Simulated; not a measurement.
CH6OZn: nudged elastic band

The run: nudged elastic band of CH6OZn. Method and program: RKS PBE0-D4/def2-SVP.

Figures and captions count atoms from 1; the log counts them from 0 in places.

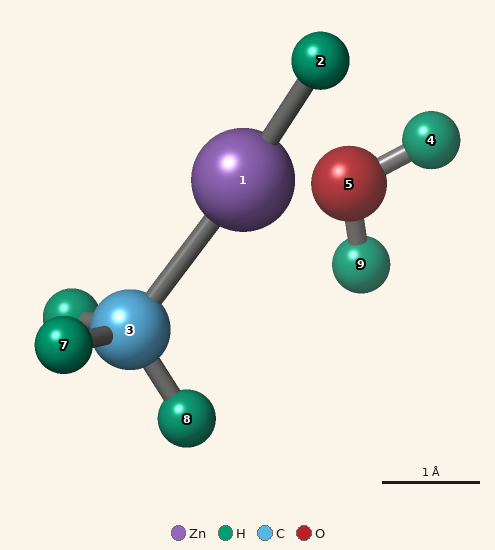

The structure as given in the input (ball-and-stick view, seen at a tilt; atoms are numbered from 1 in the order of the input). Sticks mark near contacts.

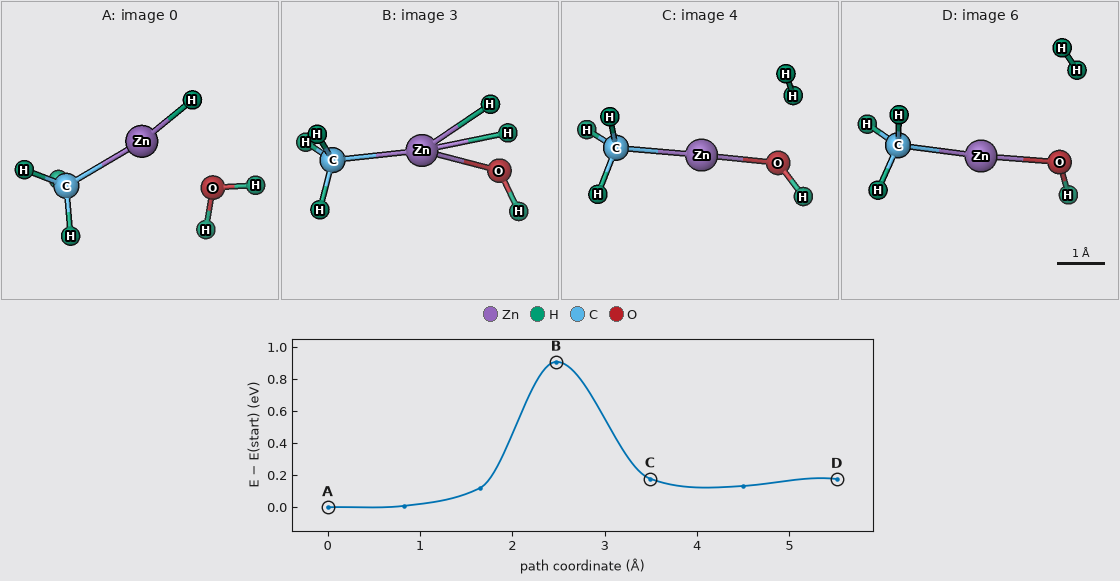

Images of the last band (counted from 0; ball-and-stick, seen at a tilt) above the energy along the path; the line is a cubic interpolation that uses the forces. The highest image is number 3, 0.909 eV above the start and 0.732 eV above the end (the climbing image); the end lies 0.176 eV above the start. The path is 5.51 Å long. The band converged in 14 iterations. The end points carry forces over 0.1 eV/Å, so they aren't fully relaxed minima and the barriers are approximate.

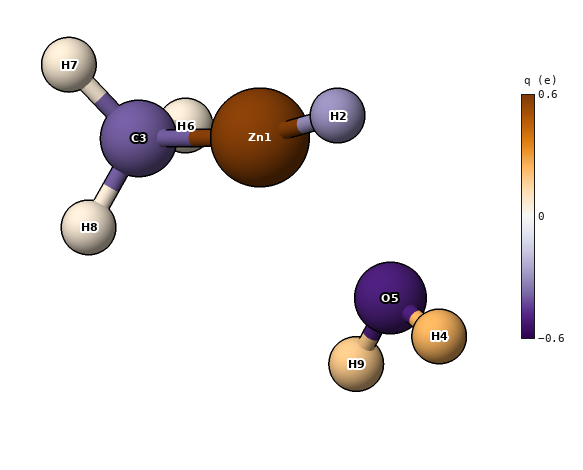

Mulliken charges, as the colour of each atom (ball-and-stick view, seen at a tilt; atoms are numbered from 1 in the order of the input). By element: Zn +0.58, H −0.29 to +0.24, C −0.39 and O −0.50 e.

These pictures come from the run below.

## Input file
```yaml
crystal:
  periodic: [false, false, false]
  atoms:
    - {symbol: Zn, position_ang: [-0.162129, 0.342994, -1.024990]}
    - {symbol: H, position_ang: [-0.065104, -0.134271, -2.505947]}
    - {symbol: C, position_ang: [-0.323744, 1.319962, 0.663477]}
    - {symbol: H, position_ang: [0.684353, -2.386238, -0.748806]}
    - {symbol: O, position_ang: [0.243526, -1.795463, -0.132497]}
    - {symbol: H, position_ang: [-1.092341, 0.868539, 1.298449]}
    - {symbol: H, position_ang: [-0.591499, 2.368743, 0.514453]}
    - {symbol: H, position_ang: [0.617915, 1.299792, 1.221942]}
    - {symbol: H, position_ang: [0.689224, -1.884057, 0.714018]}
basis:
  gaussian: {orbitals: def2-SVP}
hamiltonian: {xc: pbe0, dispersion: d4}
neb:
  images: 5
  climbing: true
  max_iterations: 40
  initial_path: idpp
  final_atoms:
    - {symbol: Zn, position_ang: [0.167370, -0.361935, 0.497384]}
    - {symbol: H, position_ang: [-0.082401, -0.654503, -2.696924]}
    - {symbol: C, position_ang: [-0.368496, 1.445658, 0.859947]}
    - {symbol: H, position_ang: [0.147127, -1.229883, -2.275649]}
    - {symbol: O, position_ang: [0.647459, -2.021984, 0.057219]}
    - {symbol: H, position_ang: [-1.368963, 1.473730, 1.296105]}
    - {symbol: H, position_ang: [-0.380720, 2.027227, -0.064415]}
    - {symbol: H, position_ang: [0.323191, 1.924233, 1.556038]}
    - {symbol: H, position_ang: [0.915634, -2.602545, 0.770394]}
```

Run as:
```bash
dft run in.yaml --threads 4 --pin off --events-out ev --progress --plain --max-ram 9574MiB
```

## Output
```
Functional definition: PBE0
  name "PBE0"
  cite "Adamo & Barone, J. Chem. Phys. 110, 6158 (1999) doi:10.1063/1.478522"
  cite "Perdew, Burke & Ernzerhof, Phys. Rev. Lett. 77, 3865 (1996) doi:10.1103/PhysRevLett.77.3865"
  parent pbe
  parameter a = 0.25
  parameter kappa = 0.804
  parameter beta = 0.06672455060314922
  exchange = (1 - a)*pbe_x(kappa = kappa, mu = beta*pi^2/3) + a*exact_x
  correlation = pbe_c(beta = beta)
952 factors; integrals over basis functions are off by at most 3.2e-4 eV
mean field evaluation 1: about -51572.9606 eV, gradient 6.6e1 eV
mean field evaluation 2: about -51566.7238 eV, gradient 8.5e1 eV
mean field evaluation 4: about -51581.5060 eV, gradient 2.5e0 eV
mean field evaluation 8: about -51581.5771 eV, gradient 1.1e-1 eV
mean field -51581.57708586 eV, -1895.5879946567 hartree, gradient 2.8e-5 eV, S^2 0.000000; 0 other end points of the search recorded, 0 dependent functions left out
the calculation of the forces begins
reference -51581.57711723 eV, -1895.5879958096 hartree; 25, 25 occupied and 64, 64 virtual orbitals, 952 factors
954 factors; integrals over basis functions are off by at most 6.2e-4 eV
mean field evaluation 16: about -51571.0635 eV, gradient 7.3e1 eV
mean field -51581.40900107 eV, -1895.5818176545 hartree, gradient 6.3e-5 eV, S^2 0.000000; 0 other end points of the search recorded, 0 dependent functions left out
[... from here on the field's lines of each further geometry are left out, up to the last ...]
WARN: NEB end point (image 0): max|allowed force component| = 3.640e-1 eV/Å (the criterion of neb.relax_end_points is 1.000e-2). That is over neb.f_tol: it is no minimum, so the barrier can be far off. Relax it first
WARN: NEB end point (image 6): max|allowed force component| = 3.851e-1 eV/Å (the criterion of neb.relax_end_points is 1.000e-2). That is over neb.f_tol: it is no minimum, so the barrier can be far off. Relax it first
NEB iter   1: max|band force component| = 5.169e0 eV/Å  barrier→ = 4.2510 eV  barrier← = 4.0746 eV  Δτ_max = 0.2000 Å  (183 SCF iters)
NEB iter   2: max|band force component| = 3.657e0 eV/Å  barrier→ = 2.6818 eV  barrier← = 2.5053 eV  Δτ_max = 0.2000 Å  (151 SCF iters)
NEB iter   3: max|band force component| = 5.816e0 eV/Å  barrier→ = 1.7971 eV  barrier← = 1.6206 eV  Δτ_max = 0.1004 Å  (145 SCF iters)
NEB iter   4: max|band force component| = 4.269e0 eV/Å  barrier→ = 1.4099 eV  barrier← = 1.2334 eV  Δτ_max = 0.1012 Å  (145 SCF iters)
NEB iter   5: max|band force component| = 1.387e0 eV/Å  barrier→ = 1.0810 eV  barrier← = 0.9045 eV  Δτ_max = 0.2000 Å  (144 SCF iters)
NEB iter   6: max|band force component| = 6.599e-1 eV/Å  barrier→ = 0.9609 eV  barrier← = 0.7844 eV  CI = image 3  Δτ_max = 0.1940 Å  (145 SCF iters)
NEB iter   7: max|band force component| = 8.894e-1 eV/Å  barrier→ = 0.9199 eV  barrier← = 0.7434 eV  CI = image 3  Δτ_max = 0.1005 Å  (143 SCF iters)
NEB iter   8: max|band force component| = 4.011e-1 eV/Å  barrier→ = 0.9383 eV  barrier← = 0.7619 eV  CI = image 3  Δτ_max = 0.0995 Å  (145 SCF iters)
NEB iter   9: max|band force component| = 2.468e-1 eV/Å  barrier→ = 0.9178 eV  barrier← = 0.7413 eV  CI = image 3  Δτ_max = 0.0991 Å  (146 SCF iters)
NEB iter  10: max|band force component| = 1.118e-1 eV/Å  barrier→ = 0.9119 eV  barrier← = 0.7354 eV  CI = image 3  Δτ_max = 0.1417 Å  (142 SCF iters)
NEB iter  11: max|band force component| = 7.777e-2 eV/Å  barrier→ = 0.9100 eV  barrier← = 0.7335 eV  CI = image 3  Δτ_max = 0.1987 Å  (147 SCF iters)
NEB iter  12: max|band force component| = 1.229e-1 eV/Å  barrier→ = 0.9095 eV  barrier← = 0.7330 eV  CI = image 3  Δτ_max = 0.1007 Å  (142 SCF iters)
NEB iter  13: max|band force component| = 6.894e-2 eV/Å  barrier→ = 0.9088 eV  barrier← = 0.7323 eV  CI = image 3  Δτ_max = 0.0450 Å  (135 SCF iters)
the calculation of the forces begins
reference -51581.44555683 eV, -1895.5831610538 hartree; 25, 25 occupied and 64, 64 virtual orbitals, 950 factors
these checks for a lower state are left out or cut short: stability, starts, cluster_reference, orbital_swaps, neighbouring_geometries, increment
953 factors; integrals over basis functions are off by at most 6.0e-4 eV
mean field -51581.42399261 eV, -1895.5823685833 hartree, gradient 2.7e-6 eV, S^2 0.000000; 0 other end points of the search recorded, 0 dependent functions left out
the calculation of the forces begins
reference -51581.42402506 eV, -1895.5823697760 hartree; 25, 25 occupied and 64, 64 virtual orbitals, 953 factors
NEB iter  14: max|band force component| = 4.490e-2 eV/Å  barrier→ = 0.9085 eV  barrier← = 0.7320 eV  CI = image 3  CI's point: of a kind that is not told: the force calls were inconclusive, a negative curvature could not be distinguished from the path's own, the only one lies far off the path, or fixed occupations may fill a level only in part  Δτ_max = 0.0000 Å  (987 SCF iters)
WARN: NEB end point (image 6): the path dips 0.043542 eV below it before the top, so the barrier from the dip is that much higher. The path crosses a lower well, or the end point is a saddle point, which neb.relax_end_points tests for
Total energy: -51580.76527371 eV, -1895.5581611104 hartree
Atom 0 at    -0.050214    -0.164702    -0.178639 Å, force    -0.003210     0.023116    -0.008402 eV/Å
Atom 1 at     0.160975    -0.798272    -1.972036 Å, force     0.002110     0.005253     0.004059 eV/Å
Atom 2 at    -0.461753     1.501452     0.736324 Å, force     0.006623    -0.013222    -0.004591 eV/Å
Atom 3 at     0.382738    -1.559642    -1.354331 Å, force    -0.000677    -0.001008    -0.000474 eV/Å
Atom 4 at     0.390859    -2.071264    -0.176840 Å, force    -0.030529    -0.014920     0.001675 eV/Å
Atom 5 at    -1.430671     1.431600     1.255770 Å, force     0.002709    -0.000154    -0.000975 eV/Å
Atom 6 at    -0.516512     2.340741     0.026130 Å, force     0.000332    -0.003431     0.003862 eV/Å
Atom 7 at     0.305772     1.740416     1.489518 Å, force    -0.003937     0.000372    -0.000887 eV/Å
Atom 8 at     1.219006    -2.420328     0.174203 Å, force     0.026580     0.003995     0.005733 eV/Å
Dipole moment:     0.259905     0.017903     0.182447 e Å
```

## The last band as extended XYZ (Å, eV, eV/Å)
```
9
Properties=species:S:1:pos:R:3:forces:R:3 image=0 energy=-51581.67375
Zn   -0.1621    0.3430   -1.0250    0.0224  -0.2238   0.1300
H    -0.0651   -0.1343   -2.5059    0.0099  -0.0033  -0.0949
C    -0.3237    1.3200    0.6635    0.0428  -0.1794  -0.3257
H     0.6844   -2.3862   -0.7488    0.1154  -0.1029  -0.0275
O     0.2435   -1.7955   -0.1325   -0.2671   0.3640  -0.1273
H    -1.0923    0.8685    1.2984   -0.2068  -0.1087   0.1982
H    -0.5915    2.3687    0.5145   -0.0763   0.3063  -0.0175
H     0.6179    1.2998    1.2219    0.2465   0.0089   0.1815
H     0.6892   -1.8841    0.7140    0.1133  -0.0611   0.0832
9
Properties=species:S:1:pos:R:3:forces:R:3 image=1 energy=-51581.66531
Zn   -0.1437    0.2157   -0.8442   -0.0038   0.0078  -0.0209
H    -0.0075   -0.3400   -2.3153   -0.0106   0.0161  -0.0227
C    -0.3961    1.4053    0.6915    0.0022  -0.0083  -0.0020
H     0.5480   -2.2716   -0.9534    0.0101  -0.0234   0.0126
O     0.3215   -1.8778   -0.1012    0.0007   0.0189   0.0011
H    -1.3077    1.1509    1.2589    0.0075  -0.0163  -0.0023
H    -0.5026    2.4528    0.3636    0.0010   0.0011   0.0142
H     0.4458    1.3737    1.4040    0.0071  -0.0202  -0.0072
H     1.0425   -2.1090    0.4963   -0.0142   0.0243   0.0273
9
Properties=species:S:1:pos:R:3:forces:R:3 image=2 energy=-51581.55362
Zn   -0.1035    0.1088   -0.6021   -0.0218   0.1138  -0.1664
H     0.1010   -0.5253   -2.0599   -0.0213   0.1020  -0.0334
C    -0.4443    1.4887    0.7364    0.0015  -0.0041  -0.0079
H     0.4368   -2.0018   -1.0968    0.0296  -0.1846   0.1198
O     0.3562   -2.0839   -0.1266   -0.0063  -0.0022   0.0203
H    -1.3911    1.3358    1.2799    0.0124  -0.0371   0.0005
H    -0.5307    2.4466    0.1962   -0.0104   0.0402   0.0619
H     0.3547    1.6069    1.4861    0.0104  -0.0502  -0.0087
H     1.2210   -2.3759    0.1869    0.0060   0.0222   0.0137
9
Properties=species:S:1:pos:R:3:forces:R:3 image=3 energy=-51580.76524
Zn   -0.0502   -0.1647   -0.1786   -0.0032   0.0231  -0.0084
H     0.1610   -0.7983   -1.9720    0.0021   0.0053   0.0041
C    -0.4618    1.5015    0.7363    0.0066  -0.0132  -0.0046
H     0.3827   -1.5596   -1.3543   -0.0007  -0.0010  -0.0005
O     0.3909   -2.0713   -0.1768   -0.0305  -0.0149   0.0017
H    -1.4307    1.4316    1.2558    0.0027  -0.0002  -0.0010
H    -0.5165    2.3407    0.0261    0.0003  -0.0034   0.0039
H     0.3058    1.7404    1.4895   -0.0039   0.0004  -0.0009
H     1.2190   -2.4203    0.1742    0.0266   0.0040   0.0057
9
Properties=species:S:1:pos:R:3:forces:R:3 image=4 energy=-51581.49422
Zn    0.0155   -0.3362    0.3893    0.0081  -0.0567   0.1464
H     0.2256   -0.8949   -2.4006    0.0167  -0.0160  -0.1299
C    -0.4633    1.4865    0.7856   -0.0052   0.0096   0.0376
H     0.2819   -1.3930   -1.8157   -0.0269   0.0525  -0.1268
O     0.3500   -2.0862    0.1652    0.0186   0.0050   0.0905
H    -1.4526    1.5170    1.2691   -0.0043   0.0192  -0.0018
H    -0.4984    2.1381   -0.1007    0.0169  -0.0556  -0.0329
H     0.2656    1.9137    1.4922   -0.0088   0.0388   0.0047
H     1.2760   -2.3450    0.2157   -0.0152   0.0030   0.0122
9
Properties=species:S:1:pos:R:3:forces:R:3 image=5 energy=-51581.54080
Zn    0.0810   -0.2757    0.5607   -0.0187  -0.0010  -0.0139
H     0.0779   -1.1853   -3.0379    0.0093   0.0032  -0.0098
C    -0.4417    1.5185    1.0277   -0.0125  -0.0064  -0.0054
H     0.2205   -1.4557   -2.3378    0.0111  -0.0213   0.0611
O     0.4463   -1.9464    0.0521   -0.0066   0.0374   0.0253
H    -1.4525    1.5280    1.4652    0.0029   0.0055  -0.0005
H    -0.4534    2.1627    0.1345    0.0001   0.0062   0.0054
H     0.2473    1.9670    1.7600    0.0092  -0.0085  -0.0002
H     1.2749   -2.3131    0.3756    0.0050  -0.0150  -0.0620
9
Properties=species:S:1:pos:R:3:forces:R:3 image=6 energy=-51581.49726
Zn    0.2217   -0.3513    0.4836    0.0571  -0.1598  -0.0465
H    -0.1970   -0.6477   -2.6926   -0.1967   0.3679  -0.2852
C    -0.4169    1.4126    0.8922    0.1016  -0.2783  -0.0557
H     0.0970   -1.2072   -2.2905    0.2114  -0.3851   0.3309
O     0.7898   -1.9716    0.0021   -0.0967   0.1802  -0.1351
H    -1.3891    1.3683    1.3870   -0.2852   0.0223   0.1435
H    -0.5250    1.9956   -0.0250   -0.0416   0.1908  -0.2478
H     0.2798    1.9358    1.5500    0.1832   0.1800   0.1898
H     1.1400   -2.5347    0.6933    0.0670  -0.1180   0.1061
```

## Key numbers

```json
{"quantity": "outcome", "value": "converged"}
{"quantity": "highest image above the start", "value": "0.908 eV"}
{"quantity": "highest image above the end", "value": "0.732 eV"}
{"quantity": "dipole moment (one image of the band)", "value": "1.53 D"}
{"quantity": "hardware", "value": "4 threads of Arm Neoverse V1, 23 GiB of memory available, shared host"}
{"quantity": "wall time", "value": "2 min (CPU time 6.9 min)"}
{"quantity": "peak memory", "value": "0.46 GiB"}
```
